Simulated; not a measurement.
# How the lattice of RbCl takes up heat

RbCl, cubic, space group Fm3̄m (No. 225), with a = 6.615 Å. The phonons behind the curve were computed with r²SCAN from force constants that density-functional perturbation theory gave on 4 × 4 × 4 wavevectors (a plane-wave cutoff of 500 eV and 8 × 8 × 8 k-points), at the computed lattice constants.

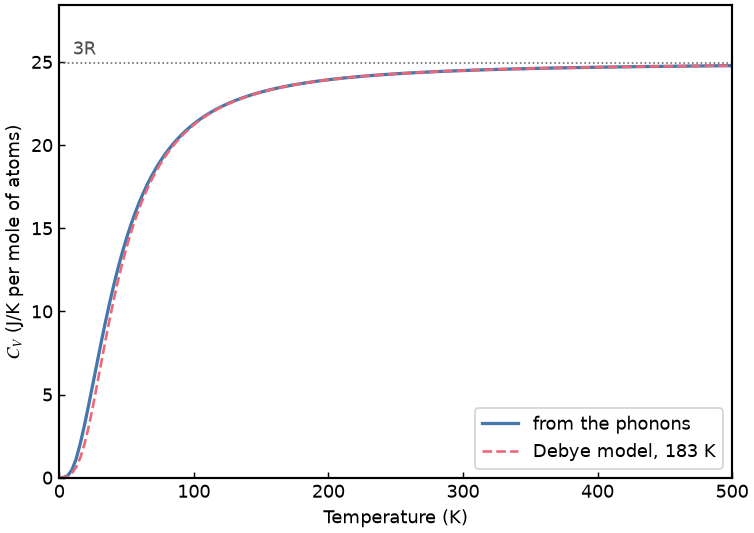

At 300 K the heat capacity is 24.5 J/K per mole of atoms, 98 % of the classical 3R = 24.9. It passes half of the classical value at 43 K. The highest phonon frequency is 172 cm⁻¹, which corresponds to 248 K: far below that temperature the stiffest modes are hardly excited. The dashed line is a Debye model with 183 K, taken from the second moment of the spectrum. It departs most near 25 K, where it is 1.4 J/K lower than the sum over the computed modes. All of this is harmonic, at constant volume.

Measured cost: 8.1 min on 4 threads of Arm Neoverse V2, shared host (DFPT phonons, r2SCAN, RbCl, 2 atoms, k-mesh 8×8×8, cutoff 500 eV, q-mesh 4×4×4).
